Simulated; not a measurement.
Single-point calculation of Ti2CrSe4

System: Ti2CrSe4 (7 atoms in the cell).
Method: DFT PBE, scalar-relativistic, plane waves, PAW, spin-polarised.

The structure derives from a Materials Project entry. Figures and captions count atoms from 1; the log counts them from 0 in places.

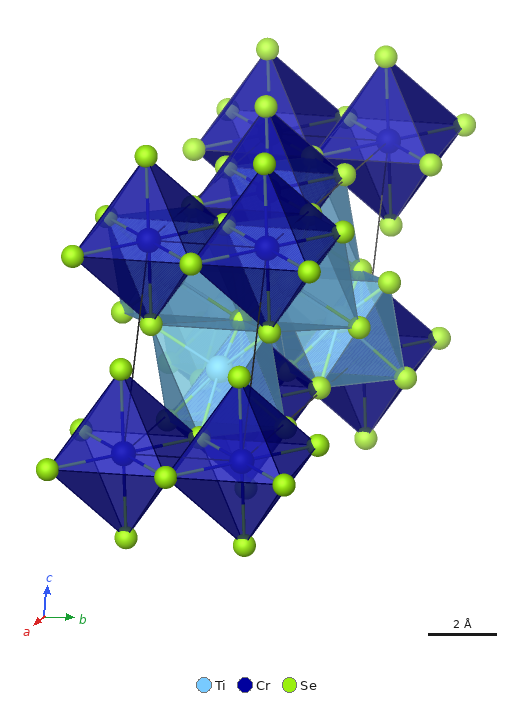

The structure (polyhedral view of the cell 2 times as large as that of the calculation, set on its symmetry axes, seen slightly off an axis; polyhedra are completed across the faces of the cell). An atom can appear more than once, as a periodic image.

**Input**
```yaml
crystal:
  lattice:
    - [0.0, 3.6522985843, 0.0]
    - [-2.8609313228, 0.0, 5.8596234565]
    - [6.8899928358, -1.8261492921, 0.0]
  atoms:
    - { symbol: Ti, position: [0.2557, 0.29197333, 0.5114], spin: -0.17 }
    - { symbol: Ti, position: [0.7443, 0.70802667, 0.4886], spin: -0.17 }
    - { symbol: Cr, position: [0.0, 0.0, 0.0], spin: 3.06 }
    - { symbol: Se, position: [0.11486343, 0.45194479, 0.22972686], spin: -0.02 }
    - { symbol: Se, position: [0.88513657, 0.54805521, 0.77027314], spin: -0.02 }
    - { symbol: Se, position: [0.36603899, 0.025959, 0.73207798], spin: -0.03 }
    - { symbol: Se, position: [0.63396101, 0.974041, 0.26792202], spin: -0.03 }
magnetization:
  spin_polarized: true
basis:
  ecutwfc: 420
  fft_grid_basis: typed
kpoints:
  mp_grid: { grid: [8, 6, 8] }
hamiltonian:
  xc: pbe
  pseudopotentials: { kind: paw }
scf:
  occupations: { method: gaussian, width: 0.05 }
output:
  forces: true
  stress: true
  eigenvalues: true
  bader: true
  write_density: true
  volumetric_format: npy
  populations: true
  elf: true
```

Launched with:
```bash
dft run input.yaml --threads 2 --pin off --max-ram 4096MiB --backend cpu --events-out ev --progress --plain --runs-dir out
```

**Output**
```
Engine: dft, aarch64-unknown-linux-gnu
Pseudopotentials: kind: paw
Pseudopotential: Ti, paw, valence charge 12, recommended cutoff 420 eV (normal), Ti.paw
Pseudopotential: Cr, paw, valence charge 14, recommended cutoff 420 eV (normal), Cr.paw
Pseudopotential: Se, paw, valence charge 16, recommended cutoff 420 eV (normal), Se.paw
Functional definition: PBE
  parameter kappa = 0.804
  parameter beta = 0.06672455060314922
  exchange = pbe_x(kappa = kappa, mu = beta*pi^2/3)
  correlation = pbe_c(beta = beta)
Crystal: 7 atoms, lattice volume = 147.453 Å³
Basis set: ecut = 420 eV, 2861 PW (Γ), exchange–correlation on 50×90×96 points (8 copies of the dense FFT grid, shifted against one another)
Bands: 64, of which v1, the nominal top of the filled ones, is band 51 counted from 1 (50 counted from 0)
Symmetry: 4 space group operations
Space group: C2/m (ITA 12), of the structure as read, at distance tolerance 5.3e-5 Å
Magnetic group: BNS 12.58 (UNI 65), of the structure as read, at distance tolerance 5.3e-5 Å
k-points: 114 of 384
Non-local potential: Ti, projectors of the file, l = 0: 3, l = 1: 2, l = 2: 3, l = 3: 1
Non-local potential: Cr, projectors of the file, l = 0: 3, l = 1: 2, l = 2: 3, l = 3: 1
Non-local potential: Se, projectors of the file, l = 0: 2, l = 1: 2, l = 2: 3, l = 3: 1
PAW form: soft (Blöchl's): semilocal exchange-correlation on the pseudo side does not see the compensation charge
PAW one-centre angular grid: Ti, 590 points (default); XC on 64 Gauss nodes
PAW one-centre angular grid: Cr, 590 points (default); XC on 64 Gauss nodes
PAW one-centre angular grid: Se, 590 points (default); XC on 64 Gauss nodes
Initial density: superposition of atomic densities (chi_scale 0.1, normalization cell, long waves kept (reshape's long-wave potential 0.05 eV rms))
Starting moments: Σ|m| = 3.5 μB on 7 of 7 sites
Initial wavefunctions: pseudopotential atomic-orbital guess
Functional: x = pbe(κ = 0.804, μ = 0.2195149727645171), c = pbe(β = 0.06672455060314922)
SCF iter   1: F=—  HF=-30261.387403 eV  |F-HF|=—  |Δ(HF+E_count)|=         —  Δρ=4.68e-2 (↑4.68e-2 ↓3.74e-2)  dr2=1.86e1  dr2_m=7.40e-1  M=2.952 μB ∫|m|=4.231 μB  β_m=0.30  ethr=3.10e-3  ⟨swp⟩=6.2  Hψ=47026  notcnv=0  defer=35
Mixer restart at iter 1: flushing history
preconditioner: auto → Kerker (q_TF=auto, 2.566 Å⁻¹)  [metal: Δε(μ)=0.000 eV  Ē_g=6.692 eV  σ=0.050 eV  W_gap=0.00  n_scr=38 (ndim 8)  ℏωp=18.9 eV  f_vac=0.014  D(μ)=5.79/eV (n_scr^D=46)]
spin=Collinear: Kerker preconditioning applied to the charge; magnetization (m = ρ↑ − ρ↓) channel mixes plain (no charge-response kernel on spin).
SCF iter   2: F=—  HF=-30260.823403 eV  |F-HF|=—  |Δ(HF+E_count)|=   5.64e-1  Δρ=2.73e-2 (↑2.73e-2 ↓2.53e-2)  dr2=1.04e1  dr2_m=2.30e-1  M=2.886 μB ∫|m|=4.142 μB  β_m=0.54  ethr=3.10e-3  ⟨swp⟩=2.2  Hψ=19842  notcnv=0  defer=1342
SCF iter   3: F=—  HF=-30259.591965 eV  |F-HF|=—  |Δ(HF+E_count)|=    1.23e0  Δρ=1.15e-2 (↑1.15e-2 ↓9.14e-3)  dr2=1.38e0  dr2_m=5.04e-2  M=2.901 μB ∫|m|=4.284 μB  β_m=0.61  ethr=3.10e-3  ⟨swp⟩=3.0  Hψ=21716  notcnv=0  defer=1291
SCF iter   4: F=—  HF=-30259.768184 eV  |F-HF|=—  |Δ(HF+E_count)|=   1.76e-1  Δρ=6.86e-3 (↑6.86e-3 ↓5.26e-3)  dr2=3.75e-1  dr2_m=2.07e-3  M=2.852 μB ∫|m|=4.296 μB  β_m=0.71  ethr=1.35e-3  ⟨swp⟩=2.2  Hψ=20368  notcnv=0  defer=1308
SCF iter   5: F=—  HF=-30259.963548 eV  |F-HF|=—  |Δ(HF+E_count)|=   1.95e-1  Δρ=4.75e-3 (↑4.75e-3 ↓2.52e-3)  dr2=1.05e-1  dr2_m=6.87e-3  M=2.905 μB ∫|m|=4.406 μB  β_m=0.82  ethr=3.67e-4  ⟨swp⟩=2.4  Hψ=20063  notcnv=0  defer=1308
SCF iter   6: F=—  HF=-30259.945608 eV  |F-HF|=—  |Δ(HF+E_count)|=   1.79e-2  Δρ=2.73e-3 (↑1.65e-3 ↓2.73e-3)  dr2=4.59e-2  dr2_m=9.50e-4  M=2.826 μB ∫|m|=4.441 μB  β_m=0.79  ethr=1.03e-4  ⟨swp⟩=2.3  Hψ=24316  notcnv=0  defer=1343
SCF iter   7: F=—  HF=-30259.955803 eV  |F-HF|=—  |Δ(HF+E_count)|=   1.02e-2  Δρ=1.44e-3 (↑1.32e-3 ↓1.44e-3)  dr2=1.61e-2  dr2_m=7.07e-4  M=2.802 μB ∫|m|=4.454 μB  β_m=0.89  ethr=4.50e-5  ⟨swp⟩=2.5  Hψ=23431  notcnv=0  defer=1343
SCF iter   8: F=—  HF=-30259.959720 eV  |F-HF|=—  |Δ(HF+E_count)|=   3.92e-3  Δρ=3.84e-4 (↑3.84e-4 ↓3.55e-4)  dr2=1.13e-3  dr2_m=7.00e-5  M=2.799 μB ∫|m|=4.464 μB  β_m=0.85  ethr=1.58e-5  ⟨swp⟩=2.0  Hψ=21911  notcnv=0  defer=1343
SCF iter   9: F=—  HF=-30259.959815 eV  |F-HF|=—  |Δ(HF+E_count)|=   9.54e-5  Δρ=5.35e-4 (↑5.35e-4 ↓2.72e-4)  dr2=1.32e-3  dr2_m=7.52e-5  M=2.804 μB ∫|m|=4.472 μB  β_m=0.93  ethr=1.11e-6  ⟨swp⟩=2.0  Hψ=25561  notcnv=0  defer=1343
SCF iter  10: F=—  HF=-30259.959939 eV  |F-HF|=—  |Δ(HF+E_count)|=   1.24e-4  Δρ=2.09e-4 (↑1.49e-4 ↓2.09e-4)  dr2=2.53e-4  dr2_m=7.66e-6  M=2.800 μB ∫|m|=4.466 μB  β_m=0.96  ethr=1.11e-6  ⟨swp⟩=2.0  Hψ=17988  notcnv=0  defer=1343
SCF iter  11: F=—  HF=-30259.959987 eV  |F-HF|=—  |Δ(HF+E_count)|=   4.79e-5  Δρ=1.71e-4 (↑1.71e-4 ↓6.53e-5)  dr2=9.96e-5  dr2_m=6.54e-6  M=2.797 μB ∫|m|=4.465 μB  β_m=0.98  ethr=2.48e-7  ⟨swp⟩=2.0  Hψ=25966  notcnv=0  defer=1343
SCF iter  12: F=—  HF=-30259.959994 eV  |F-HF|=—  |Δ(HF+E_count)|=   6.42e-6  Δρ=2.30e-5 (↑1.60e-5 ↓2.30e-5)  dr2=4.47e-6  dr2_m=8.01e-8  M=2.799 μB ∫|m|=4.466 μB  β_m=0.99  ethr=9.76e-8  ⟨swp⟩=2.0  Hψ=16850  notcnv=0  defer=1343
SCF iter  13: F=—  HF=-30259.959995 eV  |F-HF|=—  |Δ(HF+E_count)|=   1.43e-6  Δρ=1.78e-5 (↑1.78e-5 ↓7.17e-6)  dr2=1.24e-6  dr2_m=7.35e-8  M=2.799 μB ∫|m|=4.465 μB  β_m=0.88  ethr=4.39e-9  ⟨swp⟩=2.0  Hψ=25586  notcnv=0  defer=1343
SCF iter  14: F=—  HF=-30259.959995 eV  |F-HF|=—  |Δ(HF+E_count)|=   1.56e-7  Δρ=6.93e-6 (↑5.42e-6 ↓6.93e-6)  dr2=3.41e-7  dr2_m=2.47e-9  M=2.799 μB ∫|m|=4.465 μB  β_m=0.91  ethr=1.21e-9  ⟨swp⟩=2.0  Hψ=25539  notcnv=0  defer=1343
SCF iter  15: F=—  HF=-30259.959995 eV  |F-HF|=—  |Δ(HF+E_count)|=   7.01e-8  Δρ=7.07e-6 (↑7.07e-6 ↓2.06e-6)  dr2=1.29e-7  dr2_m=1.35e-8  M=2.799 μB ∫|m|=4.465 μB  β_m=0.95  ethr=3.34e-10  ⟨swp⟩=2.6  Hψ=23844  notcnv=0  defer=1343
SCF iter  16: F=—  HF=-30259.959995 eV  |F-HF|=—  |Δ(HF+E_count)|=   9.30e-9  Δρ=9.21e-7 (↑9.21e-7 ↓4.79e-7)  dr2=4.78e-9  dr2_m=1.89e-10  M=2.799 μB ∫|m|=4.465 μB  β_m=0.87  ethr=1.26e-10  ⟨swp⟩=2.0  Hψ=22192  notcnv=0  defer=1343
SCF iter  17: F=-30259.959995 eV  HF=-30259.959995 eV  |F-HF|=8.25e-9  |Δ(HF+E_count)|=  2.62e-10  Δρ=1.32e-6 (↑1.32e-6 ↓6.27e-7)  dr2=9.25e-9  dr2_m=3.72e-10  M=2.799 μB ∫|m|=4.465 μB  ethr=4.69e-12  ⟨swp⟩=7.8  Hψ=55610  notcnv=0
SCF 1 converged in 17 iterations: F = -30259.959995 eV  dr2 = 9.25e-9
  greatest PAW one-centre occupation: 1.000 electrons in one spin orbital (limit 2), on the Se atom at site 4 (counted from 0), in its partial waves of l = 2
```

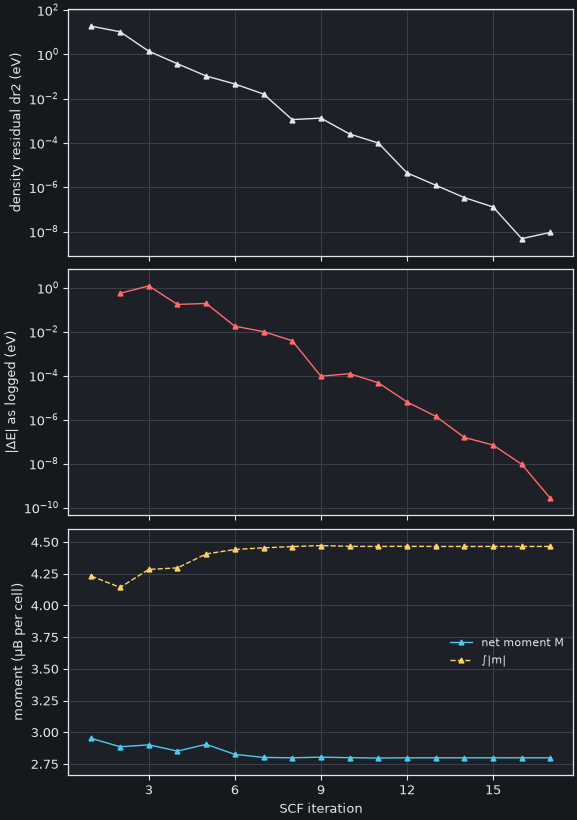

Convergence of the self-consistent field: density residual dr2, size of the energy change and magnetic moment against the SCF iteration. The residual falls almost steadily, with no more than small rises. The net moment goes from 3.0 to 2.8 μB per cell.

```
SCF converged after 17 iterations
Magnetization: 2.7989 μB (52.3994 up, 49.6006 down)
Absolute magnetization: 4.4684 μB (∫|ρ↑−ρ↓|, with the PAW one-centre terms)
Spin contamination: 0.8766 ħ² per cell (⟨S²⟩ above its minimum at these occupations)
Per-site moments (μB) at R_I (Å): [(-0.2489432304548936, 1.0622141361706607), (-0.2489432304548935, 1.0622141361706612), (3.222294077986517, 1.0948988645393296), (-0.013859274145478962, 1.0622141361706607), (-0.013859274145478741, 1.0622141361706612), (-0.037273307153930145, 1.0948988645393296), (-0.03727330715392996, 1.0948988645393296)]
Free energy (F): -30259.959995 eV
Harris-Foulkes:  -30259.959995 eV  (|F-HF|=8.25e-9)
Internal energy: -30259.954445 eV  (E = F + TS)
E sigma→0 (E₀):  -30259.957220 eV
Entropy (-TS):   -0.005551 eV (-0.793 meV/atom)
Fermi energy:    10.479283 eV
--- Per-component energies (eV) ---
  E_band       = -2073.166932
  E_kinetic    = 1356.112661
  E_local      = -13034.876297  (includes V_loc(G=0)·N_el)
  E_nonlocal   = -2281.913802
  E_hartree    = 6205.241389
  E_xc         = -749.413457
  E_vxc        = -812.148771  (∫ρ·V_xc dr)
  E_paw        = -10939.622498  (= ΣΔE_a)
  E_vpaw       = 289.179726  (= ΣTr[D̂ρ^β])
  E_aug_tail   = -0.001810  (compensation charges beyond the density's cutoff)
  E_ewald      = -10815.480631
  E_smearing   = -0.005551  (= −TS)
  E_closure    = 0.000000  (closes the sum)
  Σ components = -30259.959995   (vs F -30259.959995, Δ=0.00e0)
--- Forces (eV/Å), atoms counted from 1 ---
  atom   1  Ti    -0.15954128    -0.00000000    -0.05636254
  atom   2  Ti     0.15954128     0.00000000     0.05636254
  atom   3  Cr     0.00000000     0.00000000     0.00000000
  atom   4  Se     0.31555556     0.00000000    -0.06466305
  atom   5  Se    -0.31555556    -0.00000000     0.06466305
  atom   6  Se     0.03901412    -0.00000000    -0.14577824
  atom   7  Se    -0.03901412     0.00000000     0.14577824
  max |Σ_I F_I| component: 0.00e0 eV/Å
--- Stress (GPa, compression-positive) ---
       -4.680361       0.000000      -0.144545
        0.000000      -4.760261      -0.000000
       -0.144544      -0.000000      -4.950956
  P = ⅓ Tr σ = -4.7972 GPa (-47.972 kbar)
--- Band table (eV; the first three rows and the last of 228) ---
  k-point 0 ↑: bands = ["-62.3920", "-46.9935", "-46.9854", "-37.4253", "-37.4251", "-37.4211", "-37.4210", "-37.4023", "-37.4021", "-37.4012", "-37.4009", "-37.3933", "-37.3931", "-37.2966", "-37.2961", "-37.2915", "-37.2915", "-37.2869", "-37.2869", "-37.2748", "-37.2748", "-37.2747", "-37.2743", "-33.7913", "-33.7770", "-33.7282", "-23.3399", "-23.3150", "-23.2913", "-23.2675", "-23.1159", "-23.1033", "-3.7963", "-2.5546", "-2.5036", "-2.5000", "4.3246", "4.8924", "5.3118", "6.8876", "7.1757", "7.4366", "7.6792", "7.9387", "8.1753", "8.5965", "9.2182", "9.2362", "9.4097", "9.5906", "9.7503", "10.1445", "10.3381", "10.3977", "11.2029", "11.3648", "11.5738", "11.8680", "12.0207", "12.9071", "13.1389", "13.2292", "13.2831", "13.6690"]
  k-point 1 ↑: bands = ["-62.3920", "-46.9935", "-46.9854", "-37.4255", "-37.4249", "-37.4211", "-37.4210", "-37.4023", "-37.4021", "-37.4012", "-37.4009", "-37.3933", "-37.3931", "-37.2966", "-37.2961", "-37.2916", "-37.2914", "-37.2869", "-37.2869", "-37.2749", "-37.2747", "-37.2747", "-37.2743", "-33.7913", "-33.7770", "-33.7282", "-23.3399", "-23.3150", "-23.2913", "-23.2675", "-23.1159", "-23.1033", "-3.7600", "-2.6176", "-2.5057", "-2.4965", "4.4451", "4.8955", "5.4183", "6.8802", "7.1882", "7.3724", "7.7001", "7.9194", "8.1898", "8.5088", "8.9666", "9.1200", "9.3501", "9.4702", "9.6690", "10.0404", "10.5428", "10.5963", "11.1936", "11.3532", "11.5757", "11.8833", "12.0705", "12.9868", "13.0544", "13.2652", "13.2934", "13.8502"]
  k-point 2 ↑: bands = ["-62.3920", "-46.9935", "-46.9854", "-37.4257", "-37.4247", "-37.4211", "-37.4210", "-37.4022", "-37.4021", "-37.4012", "-37.4010", "-37.3934", "-37.3930", "-37.2965", "-37.2961", "-37.2917", "-37.2914", "-37.2869", "-37.2869", "-37.2750", "-37.2747", "-37.2747", "-37.2744", "-33.7913", "-33.7770", "-33.7282", "-23.3399", "-23.3150", "-23.2913", "-23.2676", "-23.1160", "-23.1032", "-3.6549", "-2.7789", "-2.5118", "-2.4940", "4.7036", "5.0167", "5.6881", "6.8457", "7.1839", "7.2169", "7.7680", "7.8723", "8.0684", "8.2268", "8.6744", "8.8509", "8.9863", "9.3864", "9.5432", "10.1320", "10.7902", "10.8531", "11.1834", "11.3308", "11.5408", "11.9163", "12.1751", "12.9360", "13.1310", "13.2662", "13.2781", "14.2944"]
  k-point 113 ↓: bands = ["-59.0023", "-47.2460", "-47.2460", "-37.4360", "-37.4357", "-37.4331", "-37.4328", "-37.4064", "-37.4064", "-37.4049", "-37.4049", "-37.3939", "-37.3938", "-37.3014", "-37.3008", "-37.2958", "-37.2956", "-37.2909", "-37.2909", "-37.2730", "-37.2728", "-37.2727", "-37.2726", "-30.5477", "-30.4522", "-30.2853", "-23.5679", "-23.5679", "-23.5079", "-23.5079", "-23.4497", "-23.4494", "-2.5441", "-2.5141", "-2.4608", "-2.3432", "4.6490", "4.9524", "5.7103", "5.7695", "6.9544", "7.0439", "7.2986", "7.3955", "7.5940", "7.7853", "8.1652", "8.1715", "9.8421", "9.9548", "11.5263", "11.5488", "11.6553", "11.8156", "11.8645", "11.9148", "12.3589", "12.4311", "12.8675", "13.1714", "13.4550", "13.5996", "13.7045", "14.3159"]
--- Löwdin populations: 7 sites ---
  site symbol       q [e]    m [muB]
     0     Ti     11.3266    -0.3299
     1     Ti     11.3266    -0.3299
     2     Cr     13.3718     3.5596
     3     Se     16.3489    -0.0135
     4     Se     16.3489    -0.0135
     5     Se     16.4427    -0.0498
     6     Se     16.4427    -0.0498
  spilling = 0.003841 (of n_electrons = 102.000000)
--- Bader charges: 7 sites ---
  site symbol  charge [e]  shift [e]    m [muB]
     0     Ti      1.4781     0.0009    -0.2835
     1     Ti      1.4781     0.0009    -0.2835
     2     Cr      1.0321     0.0003     3.4076
     3     Se     -0.9857     0.0003    -0.0252
     4     Se     -0.9857     0.0003    -0.0252
     5     Se     -1.0084     0.0008     0.0043
     6     Se     -1.0084     0.0008     0.0043
  estimated error of the sums over rays = 6.2e-4 e
```

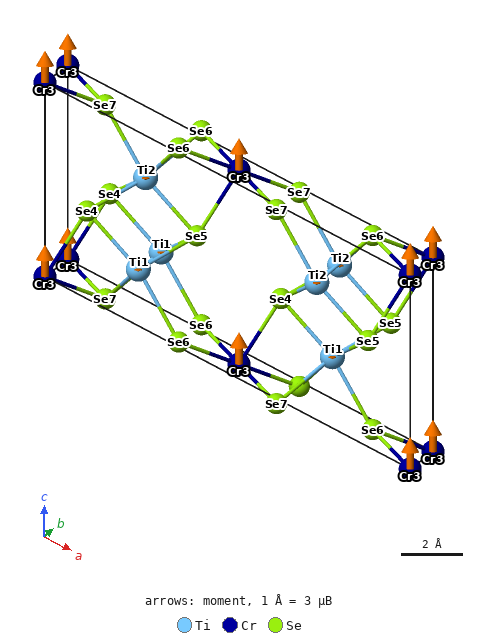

Magnetic moments of the sites as orange arrows (ball-and-stick view of the cell 2 times as large as that of the calculation, set on its symmetry axes, seen at an oblique angle; atoms are numbered from 1 in the order of the input); small moments hardly show. The run is collinear, so the axis drawn is arbitrary. Site moments: Cr3 (3.22 μB); Ti1, Ti2 (−0.25 μB). They are counted near the atoms and needn't add up to the moment of the cell.

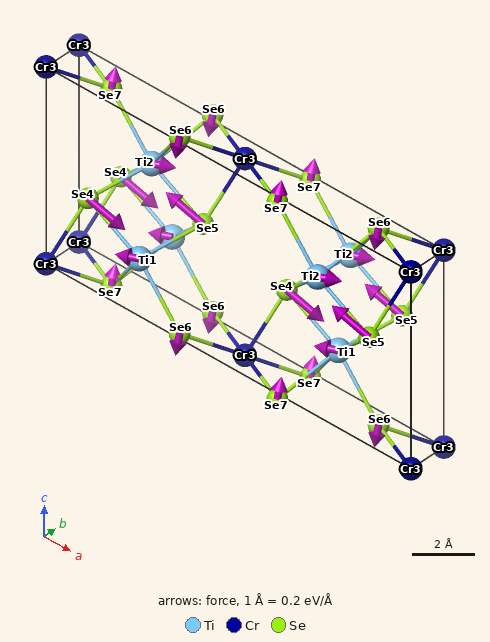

Forces on the atoms as pink arrows (ball-and-stick view of the cell 2 times as large as that of the calculation, set on its symmetry axes, seen slightly off an axis; atoms are numbered from 1 in the order of the input). The largest act on Se4, Se5 (0.32 eV/Å); Ti1, Ti2 (0.17 eV/Å); Se6, Se7 (0.15 eV/Å). The geometry is not a stationary point of this energy.

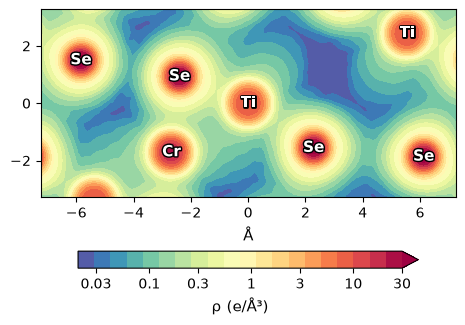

Valence electron density on the (010) plane of the conventional cell. Ti–Se (2.58 Å): ρ is about 0.39 e/Å³ halfway. Cr–Se (2.66 Å): ρ is about 0.31 e/Å³ halfway. Ti–Se (2.76 Å): ρ at the midpoint is about 0.28 e/Å³. Away from the nuclei the density in this plane falls to 0.01 e/Å³ at its lowest. In a PAW calculation such maps are meaningful between the atoms, not at the nuclei.

**Summary**

```csv
quantity,value
outcome,converged
space group (tolerance 0.01 Å),C2/m (12)
electrons treated,102
free energy,−30259.9600 eV
Fermi energy,10.479 eV
gap on the k-point mesh,none (metallic)
net moment of the cell,2.80 μB
integrated absolute moment,4.47 μB
pressure,−4.80 GPa
largest force (length of the vector),0.322 eV/Å
hardware,"2 threads of Arm Neoverse N1, 98 GiB of memory available, shared host"
wall time,5 min (CPU time 9.8 min)
peak memory,1.5 GiB
```
